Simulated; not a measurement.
# Quasiparticle gap of Ga2Se3 (Cc)

Wanted: the gap of Ga2Se3 (Cc) with a many-body correction, and the time that it takes.

Calculated with an electronic-structure code; LDA, then G0W0 on it, plane waves, PAW.

## Step 1: The structure

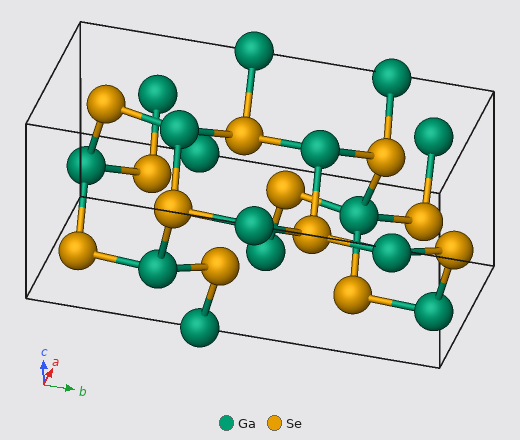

Start, viewed from a free direction; gallium teal, selenium orange. This picture shows the conventional cell, with its axes. Bonds to atoms that aren't drawn are left out. Some periodic images of atoms are drawn too.

The cell and positions come from the Crystallography Open Database and are kept as given unless a step says otherwise. The default PAW set here is soft_2. Its files were made with PBE.

## Step 2: Bands along the symmetry lines

Levels along a band path and on the mesh show where this functional puts the band edges.

This step: DFT, LDA, plane waves, PAW.

File input.yaml:

```yaml
crystal:
  lattice:
    - [3.33, -5.825, 0.0]
    - [3.33, 5.825, 0.0]
    - [-2.0713146338, 0.0, 6.3297121331]
  atoms:
    - { symbol: Ga, position: [0.2131, 0.7267, 0.9967] }
    - { symbol: Ga, position: [0.7267, 0.2131, 0.4967] }
    - { symbol: Ga, position: [0.5798, 0.4202, 0.0] }
    - { symbol: Ga, position: [0.4202, 0.5798, 0.5] }
    - { symbol: Se, position: [0.6161, 0.1017, 0.1073] }
    - { symbol: Se, position: [0.1017, 0.6161, 0.6073] }
    - { symbol: Se, position: [0.2504, 0.414, 0.1116] }
    - { symbol: Se, position: [0.414, 0.2504, 0.6116] }
    - { symbol: Se, position: [0.9481, 0.7895, 0.1368] }
    - { symbol: Se, position: [0.7895, 0.9481, 0.6368] }
kpoints:
  mp_grid: { grid: [4, 4, 4] }
  band_path:
    path:
      - [[0.0, 0.0, 0.0], [-0.5, 0.5, 0.0], [-0.5, 0.5, 0.5], [0.0, 0.0, 0.5], [0.0, 0.0, 0.0]]
      - [[-0.5, 0.0, 0.5], [0.0, 0.0, 0.0], [-0.5, 0.0, 0.0]]
    npoints: 10
hamiltonian:
  xc: lda
scf:
  occupations: { method: fermi_dirac, width: 0.02 }
  n_extra_bands: 7
output:
  eigenvalues: true
```

The run is started by

```sh
$ dft run input.yaml --threads 16 --pin off --max-ram 82944MiB --backend cuda --events-out ev --progress --plain --runs-dir out --devices 1 --max-vram 78GiB
```

Numbers of over 12 decimals in the logs are rounded to 6 here.

The log of the run:

```text
scf.n_extra_bands = 7 over 74 filled bands (N_el = 148.0): the run solves 81 bands
GPUs: using 1 of 1 available (devices: 1).
Engine: dft, aarch64-unknown-linux-gnu
Pseudopotentials: kind: paw
Pseudopotential: Ga, paw, valence charge 13, recommended cutoff 420 eV (normal), Ga.paw
Pseudopotential: Se, paw, valence charge 16, recommended cutoff 420 eV (normal), Se.paw
Functional definition: SPW92
  exchange = slater_x
  correlation = pw_c
device memory: the entry about to start is reckoned to put 5.4 GiB on a device that reports 120.4 GiB free (of which the cap on the GPU budget leaves the run 78.0 GiB)
GPU FFT provider: cuFFT
GPU libraries: cuBLAS 13.8.1, cuFFT 12.4.0, cuSOLVER 12.3.2
GPU matrix products: emulated (plane waves: as basis.precision tells), large ones in fixed point in workspaces of 1.00 GiB
Crystal: 10 atoms, lattice volume = 245.558 Å³
Basis set: ecut = 420 eV, 4803 PW (Γ)
Bands: 81, of which v1, the nominal top of the filled ones, is band 74 counted from 1 (73 counted from 0)
Symmetry: 2 space group operations
Space group: Cc (ITA 9), of the structure as read, at distance tolerance 6.3e-5 Å
k-points: 24 of 64 (time reversal used)
Non-local potential: Ga, projectors of the file, l = 0: 2, l = 1: 2, l = 2: 3, l = 3: 1
Non-local potential: Se, projectors of the file, l = 0: 2, l = 1: 2, l = 2: 3, l = 3: 1
PAW form: soft (Blöchl's): semilocal exchange-correlation on the pseudo side does not see the compensation charge
PAW frozen core: Ga, regenerated for the run's functional, and the local potential with it (the file was generated under x = pbe(κ = 0.804, μ = 0.219515), c = pbe(β = 0.066725))
PAW frozen core: Se, regenerated for the run's functional, and the local potential with it (the file was generated under x = pbe(κ = 0.804, μ = 0.219515), c = pbe(β = 0.066725))
PAW one-centre angular grid: Ga, 590 points (default); XC on 64 Gauss nodes
PAW one-centre angular grid: Se, 590 points (default); XC on 64 Gauss nodes
Initial density: superposition of atomic densities (neutral atoms: chi_scale 0, normalization atom), corrected by the library's trained network
Initial wavefunctions: pseudopotential atomic-orbital guess
GPU buffer pool allocated for 91125 grid points (all kernels)
GPU transforms: local potential and band sums: pruned to the plane-wave sphere, on 45×45×45
Functional: x = slater, c = lda
SCF iter   1: F=—  HF=-47132.886972 eV  |F-HF|=—  |Δ(HF+E_count)|=         —  Δρ=5.33e-3  dr2=4.20e-2  ethr=1.77e-3  ⟨swp⟩=6.0  Hψ=7754  notcnv=0
preconditioner: auto → Resta (q_TF=auto, 2.508 Å⁻¹)  ε∞=4.0  [insulator: Δε(μ)=0.945 eV  Ē_g=12.821 eV  σ=0.020 eV  W_gap=1.00  n_scr=64 (ndim 8)  ℏωp=22.2 eV  f_vac=0.076  D(μ)=0.00/eV (n_scr^D=0)  ε∞_Penn≈4.0]
SCF iter   2: F=—  HF=-47132.876097 eV  |F-HF|=—  |Δ(HF+E_count)|=   1.09e-2  Δρ=2.66e-3  dr2=1.02e-2  ethr=2.84e-5  ⟨swp⟩=3.0  Hψ=4296  notcnv=0  defer=24
SCF iter   3: F=—  HF=-47132.874672 eV  |F-HF|=—  |Δ(HF+E_count)|=   1.43e-3  Δρ=7.67e-4  dr2=7.67e-4  ethr=6.89e-6  ⟨swp⟩=2.0  Hψ=2496  notcnv=0  defer=24
SCF iter   4: F=—  HF=-47132.874560 eV  |F-HF|=—  |Δ(HF+E_count)|=   1.12e-4  Δρ=2.12e-4  dr2=1.08e-4  ethr=5.18e-7  ⟨swp⟩=2.0  Hψ=2544  notcnv=0  defer=24
SCF iter   5: F=—  HF=-47132.874156 eV  |F-HF|=—  |Δ(HF+E_count)|=   4.04e-4  Δρ=6.87e-5  dr2=1.67e-5  ethr=7.29e-8  ⟨swp⟩=2.0  Hψ=2976  notcnv=0  defer=24
SCF iter   6: F=—  HF=-47132.874440 eV  |F-HF|=—  |Δ(HF+E_count)|=   2.85e-4  Δρ=2.10e-5  dr2=1.51e-6  ethr=1.13e-8  ⟨swp⟩=3.0  Hψ=3696  notcnv=0  defer=24
SCF iter   7: F=—  HF=-47132.874441 eV  |F-HF|=—  |Δ(HF+E_count)|=   4.49e-7  Δρ=6.48e-6  dr2=1.22e-7  ethr=1.02e-9  ⟨swp⟩=2.0  Hψ=2976  notcnv=0  defer=24
SCF iter   8: F=-47132.874441 eV  HF=-47132.874441 eV  |F-HF|=3.90e-8  |Δ(HF+E_count)|=   3.48e-9  Δρ=3.12e-6  dr2=2.18e-8  ethr=6.76e-11  ⟨swp⟩=7.0  Hψ=6459  notcnv=0
SCF 1 converged in 8 iterations: F = -47132.874441 eV  dr2 = 2.18e-8
  greatest PAW one-centre occupation: 1.000 electrons in one spin orbital (limit 2), on the Se atom at site 9 (counted from 0), in its partial waves of l = 2
device memory: the entry about to start is reckoned to put 11.3 GiB on a device that reports 120.4 GiB free (of which the cap on the GPU budget leaves the run 78.0 GiB)
NSCF: frozen V_eff on 62 k-points, pencils in batches of 32, up to order 360
SCF converged after 8 iterations
Free energy (F): -47132.874441 eV
Harris-Foulkes:  -47132.874441 eV  (|F-HF|=3.90e-8)
Internal energy: -47132.874441 eV  (E = F + TS)
E sigma→0 (E₀):  -47132.874441 eV
Fermi energy:    7.251524 eV
--- Per-component energies (eV) ---
  E_band       = -2712.711587
  E_kinetic    = 1177.073600
  E_local      = -23743.909687  (includes V_loc(G=0)·N_el)
  E_nonlocal   = -1823.588589
  E_hartree    = 11442.028299
  E_xc         = -894.863734
  E_vxc        = -822.956287  (∫ρ·V_xc dr)
  E_paw        = -18617.993303  (= ΣΔE_a)
  E_vpaw       = -383.388135  (= ΣTr[D̂ρ^β])
  E_aug_tail   = -0.004061  (compensation charges beyond the density's cutoff)
  E_ewald      = -14691.835058
  E_core_change = 20.218093  (= ΣΔE_core)
  E_smearing   = -0.000000  (= −TS)
  E_closure    = -0.000000  (closes the sum)
  Σ components = -47132.874441   (vs F -47132.874441, Δ=0.00e0)
--- Band table (eV; the first three rows and the last of 24) ---
  k-point 0: bands = [... 70 lower, 5.7726, 6.2481, 6.5696, 6.7568, 7.7456, 8.3608, 9.1575, 9.6195, ... 3 higher]
  k-point 1: bands = [... 70 lower, 5.7406, 5.9079, 6.3455, 6.4938, 8.5299, 8.5807, 9.3356, 9.6317, ... 3 higher]
  k-point 2: bands = [... 70 lower, 5.8160, 5.8160, 6.3438, 6.3438, 8.7791, 8.7791, 9.4252, 9.4252, ... 3 higher]
  k-point 23: bands = [... 70 lower, 5.0043, 5.0043, 5.8996, 5.8996, 9.3020, 9.3020, 9.4847, 9.4847, ... 3 higher]
```

Wall time 1.8 s (1 × NVIDIA GB200 (shared by 2 runs) with 16 threads of Arm Neoverse V2, shared host); peak memory 1.2 GiB; 2.7 s of CPU time.

In the SCF lines HF is the Harris–Foulkes energy and dr2 the Hartree energy of the density residual, in eV; the loop may stop once dr2 is under the threshold and the program's other checks hold. Hψ counts applications of the Hamiltonian.

This step gave:

```yaml
filled_bands: 74
gap: 0.9888 eV
valence_top_at: Γ
conduction_bottom_at: Γ
least_direct_gap: 0.9888 eV
```

Over mesh and path the gap is 0.989 eV, direct, at k = Γ.

The electronic bands at the labelled points (eV, zero at the top of the highest nominally filled band):

```
     point  band 71  band 72  band 73  band 74  band 75  band 76  band 77  band 78
         Γ    -0.98    -0.51    -0.19     0.00     0.99     1.60     2.40     2.86
         Y    -1.21    -1.18    -0.67    -0.17     1.55     1.81     2.14     2.53
         M    -1.75    -1.75    -0.86    -0.86     2.55     2.55     2.73     2.73
         A    -0.94    -0.94    -0.41    -0.41     2.02     2.02     2.67     2.67
         Γ    -0.98    -0.51    -0.19     0.00     0.99     1.60     2.40     2.86
jump to L2    -1.50    -1.22    -0.81    -0.51     1.44     1.84     2.14     2.56
         Γ    -0.98    -0.51    -0.19     0.00     0.99     1.60     2.40     2.86
        V2    -1.66    -1.46    -0.93    -0.19     2.33     2.49     2.59     3.14
```

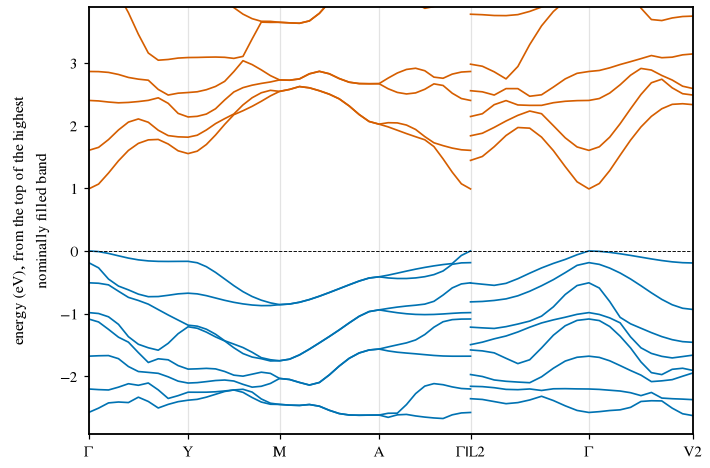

Electronic bands along the path; lines of filled and empty bands in two colours.

## Step 3: The quasiparticle correction

G0W0 replaces the xc potential by a self-energy built once from the orbitals of the start. Levels are corrected in the window of bands that the input names, at points of the mesh.

This step: G0W0 on LDA, plane waves, PAW.

Edit input.yaml of step 2 so:

```diff
@@ -18,13 +18,12 @@
   mp_grid: { grid: [4, 4, 4] }
-  band_path:
-    path:
-      - [[0.0, 0.0, 0.0], [-0.5, 0.5, 0.0], [-0.5, 0.5, 0.5], [0.0, 0.0, 0.5], [0.0, 0.0, 0.0]]
-      - [[-0.5, 0.0, 0.5], [0.0, 0.0, 0.0], [-0.5, 0.0, 0.0]]
-    npoints: 10
 hamiltonian:
   xc: lda
+  pseudopotentials: { kind: paw, source: dft }
 scf:
-  occupations: { method: fermi_dirac, width: 0.02 }
-  n_extra_bands: 7
-output:
-  eigenvalues: true
+  occupations: { method: fixed }
+gw:
+  n_empty_bands: 1460
+  ecut_chi: 190.0
+  qp_bands: [v3, c3]
+  qp_kpoints: band_edges
+  screening: { model: contour_deformation }
```

The log of the run:

```text
GPUs: using 1 of 1 available (devices: 1).
[...]
concurrent solve slots: 12 of 16 are kept, ahead of what memory takes: no pass of the eigensolver takes more rounds on 12
[...]
Crystal: 10 atoms, lattice volume = 245.558 Å³
Basis set: ecut = 1020 eV, 18225 PW (Γ)
Bands: 108, of which v1, the nominal top of the filled ones, is band 90 counted from 1 (89 counted from 0)
[... 1 set-up line as in the run before ...]
[...]
k-points: 24 of 64 (time reversal used)
[...]
SCF iter   1: F=—  HF=-65662.596665 eV  |F-HF|=—  |Δ(HF+E_count)|=         —  Δρ=9.20e-2  dr2=1.70e1  ethr=3.10e-3  ⟨swp⟩=5.0  Hψ=8071  notcnv=0  defer=344
[...]
SCF iter   6: F=—  HF=-65657.085151 eV  |F-HF|=—  |Δ(HF+E_count)|=   3.34e-4  Δρ=2.42e-4  dr2=1.54e-4  ethr=1.09e-6  ⟨swp⟩=2.0  Hψ=4055  notcnv=0  defer=384
[...]
SCF iter   8: F=—  HF=-65657.085200 eV  |F-HF|=—  |Δ(HF+E_count)|=   2.03e-6  Δρ=4.75e-5  dr2=2.02e-6  ethr=9.57e-9  ⟨swp⟩=2.0  Hψ=4606  notcnv=0  defer=339
[...]
SCF iter  10: F=-65657.085200 eV  HF=-65657.085200 eV  |F-HF|=1.26e-8  |Δ(HF+E_count)|=   5.94e-9  Δρ=4.90e-6  dr2=2.94e-8  ethr=5.56e-11  ⟨swp⟩=12.1  Hψ=12834  notcnv=0
SCF 1 converged in 10 iterations: F = -65657.085200 eV  dr2 = 2.94e-8
[...]
NSCF: frozen V_eff on 24 k-points
[...]
SCF converged after 10 iterations
[...]
7    91     10.0838   -10.0033    -4.0214   -14.4635  0.7700    10.5270    10.5225  root
     7    92     10.2369   -10.4571    -4.1287   -15.0581  0.7658    10.7149    10.7092  root
     7    93     10.3405    -9.6259    -4.1379   -14.2165  0.7689    10.7984    10.7932  root
     8    88      6.3266   -17.4213     1.7874   -15.0123  0.7389     5.6914     5.7050  root
     8    89      6.9156   -17.1248     1.8726   -14.6269  0.7304     6.2745     6.2903  root
     8    90      7.4329   -17.4954     1.6130   -15.2669  0.7409     6.8051     6.8175  root
     8    91      9.8050    -9.5375    -3.8985   -13.8519  0.7748    10.2247    10.2209  root
     8    92      9.8965   -10.0015    -3.9811   -14.4288  0.7717    10.3474    10.3428  root
     8    93     10.2415   -10.5628    -4.1461   -15.1799  0.7653    10.7181    10.7125  root
     9    88      6.5335   -17.6988     1.6846   -15.3930  0.7431     5.9000     5.9123  root
     9    89      6.9368   -16.9866     1.8530   -14.5145  0.7298     6.3021     6.3177  root
     9    90      7.2379   -17.3280     1.7777   -14.9153  0.7358     6.5884     6.6030  root
     9    91      9.1944   -10.1512    -3.7483   -14.3363  0.7771     9.6350     9.6312  root
     9    92      9.5862    -9.6516    -3.8530   -13.9324  0.7753    10.0178    10.0140  root
     9    93      9.8953    -7.0380    -3.8388   -11.1724  0.7877    10.1927    10.1909  root
    10    88      6.2357   -17.4374     1.8156   -15.0021  0.7367     5.6018     5.6159  root
    10    89      7.2133   -17.6383     1.6491   -15.3691  0.7414     6.5805     6.5932  root
    10    90      7.5380   -17.5171     1.7032   -15.1767  0.7390     6.8873     6.9010  root
    10    91      9.6947   -10.4626    -3.9478   -14.8806  0.7725    10.1698    10.1649  root
    10    92     10.2713    -9.5607    -4.0804   -14.0763  0.7700    10.7111    10.7065  root
    10    93     10.4672    -9.9999    -4.2097   -14.6839  0.7654    10.9475    10.9415  root
    11    88      6.3167   -17.7221     1.6288   -15.4909  0.7438     5.7024     5.7143  root
    11    89      7.3374   -17.7310     1.6543   -15.4476  0.7416     6.6954     6.7083  root
    11    90      7.3879   -17.3062     1.7170   -14.9611  0.7375     6.7462     6.7599  root
    11    91      9.7402   -10.5101    -3.9786   -14.9601  0.7714    10.2166    10.2116  root
    11    92      9.9612   -10.7862    -3.9694   -15.2110  0.7679    10.4214    10.4166  root
    11    93     10.1393    -9.4816    -4.0540   -13.9773  0.7715    10.5856    10.5810  root
    14    88      6.4594   -17.5559     1.7160   -15.2229  0.7413     5.8296     5.8425  root
    14    89      6.9674   -17.2737     1.7401   -14.9211  0.7359     6.3411     6.3549  root
    14    90      7.4825   -17.3285     1.6996   -14.9995  0.7381     6.8396     6.8531  root
    14    91      9.6761   -10.7886    -3.8622   -15.0990  0.7715    10.1286    10.1243  root
    14    92     10.0766   -10.3416    -4.0736   -14.8755  0.7671    10.5420    10.5368  root
    14    93     10.2103    -9.8266    -4.0868   -14.3666  0.7692    10.6686    10.6635  root
    15    88      6.7542   -17.7451     1.6040   -15.5295  0.7448     6.1307     6.1426  root
    15    89      7.1321   -17.5240     1.6913   -15.2094  0.7392     6.4955     6.5088  root
    15    90      7.4292   -17.4680     1.6462   -15.1989  0.7402     6.7935     6.8064  root
    15    91      9.3374   -10.1708    -3.8343   -14.4498  0.7755     9.7862     9.7821  root
    15    92      9.7141   -10.5181    -3.8947   -14.8685  0.7719    10.1743    10.1698  root
    15    93      9.8708    -9.3812    -3.9536   -13.7724  0.7738    10.3127    10.3084  root
    18    88      6.9598   -17.6248     1.6181   -15.3951  0.7426     6.3358     6.3482  root
[...]
19    88      6.6887   -17.5302     1.6119   -15.3147  0.7429     6.0731     6.0852  root
    19    89      7.0427   -17.4410     1.7144   -15.1071  0.7382     6.4096     6.4232  root
    19    90      7.3103   -17.4058     1.7102   -15.0684  0.7381     6.6693     6.6830  root
    19    91     10.0139   -11.3344    -3.9677   -15.7547  0.7648    10.4715    10.4666  root
    19    92     10.2472   -10.7048    -4.0606   -15.2269  0.7645    10.7140    10.7087  root
    19    93     10.3602   -10.2626    -4.2162   -14.9553  0.7648    10.8427    10.8367  root
    21    88      6.5656   -17.8234     1.5834   -15.6410  0.7459     5.9556     5.9666  root
    21    89      7.0756   -17.5847     1.6744   -15.2945  0.7397     6.4468     6.4598  root
    21    90      7.5836   -17.6729     1.6557   -15.3790  0.7410     6.9322     6.9455  root
    21    91      9.3030   -10.4085    -3.8079   -14.6813  0.7766     9.7723     9.7679  root
    21    92      9.5648    -8.9911    -3.8988   -13.2906  0.7773     9.9690     9.9656  root
    21    93      9.8875    -7.3436    -3.8520   -11.5206  0.7858    10.2146    10.2124  root
```

Wall time 18 min (1 × NVIDIA GB200 (shared by 2 runs) with 16 threads); peak memory 23 GiB; 38 min of CPU time.

Numbers from this step:

| Property | Result |
| --- | --- |
| bands summed | 1550 |
| RPA ε∞ on this mesh (eigenvalues) | 8.322, 8.542, 9.674 |
| plane waves in the screening matrix | 1457 |
| q-points in the mesh | 64 |
| G0W0 gap over the corrected points | 2.064 eV |
| k of the valence top | 0, 0, 0 |
| k of the conduction bottom | 0, 0, 0 |
| starting gap on the mesh | 0.9904 eV |
| Z at the valence top | 0.7451 |
| Z at the conduction bottom | 0.7797 |
| least direct G0W0 gap over the corrected points | 2.064 eV |

Over 17 of 24 irreducible mesh points the G0W0 gap is 2.064 eV, direct, at k = Γ. The LDA gap of this run on the mesh is 0.990 eV. The two states that bound the G0W0 gap lie that far apart at the start, so the correction of the gap is 2.064 − 0.990 = +1.074 eV. The start of this run differs from the step before in files (soft_2 PAW and hard PAW) and plane-wave cutoff (420 eV and 1020 eV).

Labels follow the order of the start: v1 is the top filled band, c1 the lowest empty one; levels that stay degenerate share a row, the window can cut a multiplet, doubted levels are not marked in this list, bands outside the window were not corrected, and the list may be a part of the corrected levels. Levels before and after the correction, in eV, zero at the valence-band top of each column:

```
           conduction bottom  valence top
Kohn-Sham               0.99         0.00
     G0W0               2.06         0.00
```

```
           level  occupation  energy (eV)
Kohn-Sham   Γ v3           2       -0.509
Kohn-Sham   Γ v2           2       -0.187
Kohn-Sham   Γ v1           2        0.000
Kohn-Sham   Γ c1           0        0.990
Kohn-Sham   Γ c2           0        1.604
Kohn-Sham   Γ c3           0        2.401
     G0W0   Γ v3           2       -0.487
     G0W0   Γ v2           2       -0.178
     G0W0   Γ v1           2        0.000
     G0W0   Γ c1           0        2.064
     G0W0   Γ c2           0        2.688
     G0W0   Γ c3           0        3.444
```

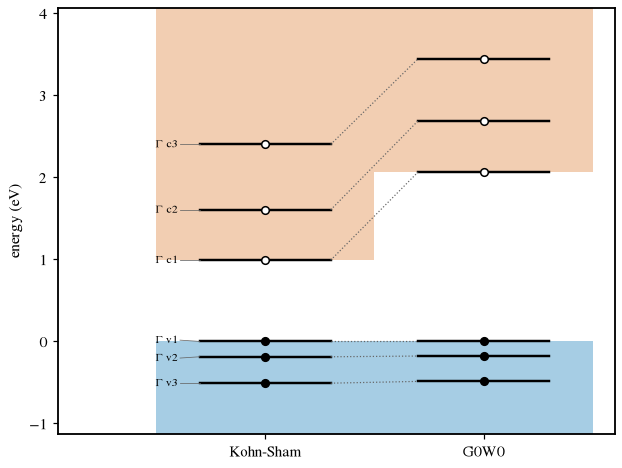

Levels before and after the correction. Shaded: valence and conduction bands. Filled marks are occupied levels, open marks empty ones.

The parts of the quasiparticle energy for the two states that bound the G0W0 gap, in eV on the run's own scale (QP = start + Σx + Σc − Vxc, with Σc at the quasiparticle energy):

```
             edge  k  band  start       Σx      Σc      Vxc      Z     QP
      valence top  Γ    90  7.750  −17.862   1.508  −15.732  0.745  7.128
conduction bottom  Γ    91  8.741  −10.819  −3.598  −14.869  0.780  9.192
```

## Step 4: The runs together

Each gap is the least one over the points named; times are wall times on shared hosts, not benchmarks. A G0W0 time includes the run's own self-consistent start. Rows marked * are further runs, not shown as steps, whose inputs differ from the G0W0 step on the same start in the columns given; solver thresholds can differ too.

```
    level   mesh       files, cutoff  bands summed, screening                            points  gap (eV)  valence top  conduction bottom  least direct gap (eV)     time
      LDA  4×4×4  soft_2 PAW, 420 eV                        -                     mesh and path     0.989            Γ                  Γ                  0.989    1.8 s
G0W0@LDA*  4×4×4   hard PAW, 1020 eV              822, 120 eV  17 of 24 irreducible mesh points     2.077            Γ                  Γ                  2.077  4.1 min
 G0W0@LDA  4×4×4   hard PAW, 1020 eV             1550, 190 eV  17 of 24 irreducible mesh points     2.064            Γ                  Γ                  2.064   18 min
```

## Step 5: Outcome

| Quantity | Value |
| --- | --- |
| LDA gap over mesh and path | 0.989 eV, direct, at k = Γ |
| G0W0@LDA gap over 17 of 24 irreducible mesh points | 2.064 eV, direct, at k = Γ |
| GW settings | 4×4×4 mesh, 1460 empty bands, screening to 190 eV, hard PAW files |
| known limits | finite bands, screening cutoff and k mesh; no spin-orbit coupling in G0W0; d shells not analysed |

Over 17 of 24 irreducible mesh points the G0W0 gap is 2.064 eV, direct, at k = Γ. The LDA gap of this run on the mesh is 0.990 eV. The two states that bound the G0W0 gap lie that far apart at the start, so the correction of the gap is 2.064 − 0.990 = +1.074 eV. The valence state moves by 7.128 − 7.750 = −0.622 eV and the conduction state by 9.192 − 8.741 = +0.451 eV, on the run's own scale; with 822 bands the edge states move by −0.471 and +0.616 eV, so the split between the edges depends on the bands and cutoff. Both edges that LDA shows over mesh and path lie at k points where levels were corrected. Levels at other points were not corrected, so a lower G0W0 gap elsewhere in the zone is not ruled out. From 822 bands and 120 eV to 1550 bands and 190 eV the gap moves by 2.064 − 2.077 = −0.013 eV; bands and screening cutoff rise together, so their parts are not told apart. Two runs can't test a law of convergence, so the limit is not known. The G0W0 runs are scalar-relativistic. One-shot GW is known to converge slowly in bands for compounds with shallow d shells. The cell holds Ga; the filling of the d shell and its place against the gap were not analysed here. No pair of G0W0 runs that differ in the mesh alone is shown (4×4×4 is a supercell whose nearest images lie 27 Å apart), so the error from the mesh is not known here. G0W0 is shown with one set of atomic data (hard PAW), so the error from the files is not known here.

[Paths, hosts, dates, memory and timing lines, banners, echoed tables and standing remarks are left out of the program output.]

[Logs are printed without paths, hosts, clocks, repeated set-up lines and the standing remarks that a program may print on its own settings, such as how far it seeks lower states.]

[Runs of the session that timed out or met a known fault of the program may be left out.]

[Cells called generated may have been cut or substituted from an entry of the Crystallography Open Database or the Materials Project.]

[Hosts, paths, dates, database ids (printed as entryN), source tags and the programs' standing remarks are cut or masked in the printed files.]

[Where an RPA ε∞ is given, it is that of the G0W0 mesh and is not shown converged in it. Names of k-points follow the symmetry that the program found, which can be lower than the space group named. Band edges on a path are those of the sampled points; other points can move an edge, and change direct to indirect where valleys lie close.]

[Hybrid gaps are those of their k-mesh and are not shown converged in it.]
